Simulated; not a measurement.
**Single-point calculation of C2H5B**

- system: C2H5B
- method: RKS PBE0-D4/def2-TZVPP

The geometry comes from this level: PBE0-D4/def2-TZVP.

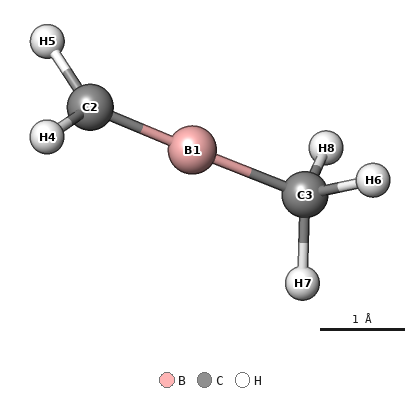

*The structure (ball-and-stick view, seen at a tilt; atoms are numbered from 1 in the order of the input).*

## Input file
```yaml
crystal:
  periodic: [false, false, false]
  atoms:
    - {symbol: B, position_ang: [-0.677362, 0.391544, -0.235090]}
    - {symbol: C, position_ang: [-1.690213, -0.423356, 0.227681]}
    - {symbol: C, position_ang: [0.408771, 1.320457, -0.763851]}
    - {symbol: H, position_ang: [-1.499303, -1.342942, 0.771748]}
    - {symbol: H, position_ang: [-2.739172, -0.190287, 0.073438]}
    - {symbol: H, position_ang: [1.026789, 1.751558, 0.026890]}
    - {symbol: H, position_ang: [1.048695, 0.849557, -1.513394]}
    - {symbol: H, position_ang: [-0.103614, 2.155306, -1.259871]}
basis:
  gaussian: {orbitals: def2-TZVPP}
hamiltonian: {xc: pbe0, dispersion: d4}
output: {orbitals: {seedname: orbitals}}
```

Machine: 4 threads of Intel Xeon @ 2.50GHz, 180 GiB of memory available, shared host.

Launch command:
```bash
dft run in.yaml --threads 4 --pin off --events-out ev --progress --plain --max-ram 9574MiB
```

## The program's output
```
Functional definition: PBE0
  name "PBE0"
  cite "Adamo & Barone, J. Chem. Phys. 110, 6158 (1999) doi:10.1063/1.478522"
  cite "Perdew, Burke & Ernzerhof, Phys. Rev. Lett. 77, 3865 (1996) doi:10.1103/PhysRevLett.77.3865"
  parent pbe
  parameter a = 0.25
  parameter kappa = 0.804
  parameter beta = 0.06672455060314922
  exchange = (1 - a)*pbe_x(kappa = kappa, mu = beta*pi^2/3) + a*exact_x
  correlation = pbe_c(beta = beta)
824 factors; their error is unknown
mean field evaluation 1: about -2818.0630 eV, gradient 6.5e1 eV
mean field evaluation 2: about -2814.9365 eV, gradient 6.8e1 eV
mean field evaluation 4: about -2827.7218 eV, gradient 4.3e0 eV
mean field evaluation 8: about -2827.7680 eV, gradient 2.6e-2 eV
mean field evaluation 16: about -2827.7621 eV, gradient 4.6e-5 eV
mean field -2827.76207922 eV, -103.9183396855 hartree, gradient 4.6e-5 eV, S^2 0.000000; 0 other end points of the search recorded, 0 dependent functions left out
reference -2827.76210781 eV, -103.9183407361 hartree; 11, 11 occupied and 152, 152 virtual orbitals, 824 factors
Total energy: -2827.84459001 eV, -103.9213719010 hartree
```

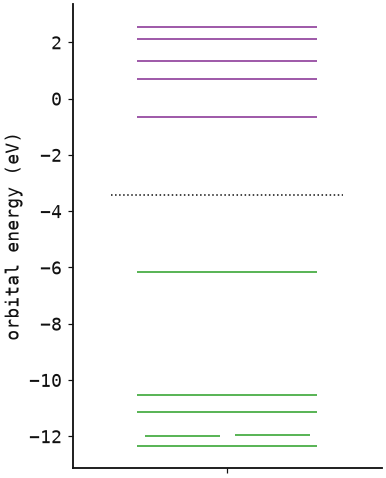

*Orbital energies near the frontier; the dotted line parts filled from empty levels, and levels within 0.02 eV of each other stand side by side.*

Highest filled −6.18 eV, lowest empty −0.66 eV, 5.52 eV apart.

## Summary

```tsv
quantity	value
outcome	converged
total energy	−2827.8446 eV
mean-field energy	−2827.7621 eV
dispersion energy	−0.0825 eV
SCF solution under orbital rotations	stable
HOMO	−6.18 eV
LUMO	−0.66 eV
wall time	2 s (CPU time 5.8 s)
peak memory	0.52 GiB
```
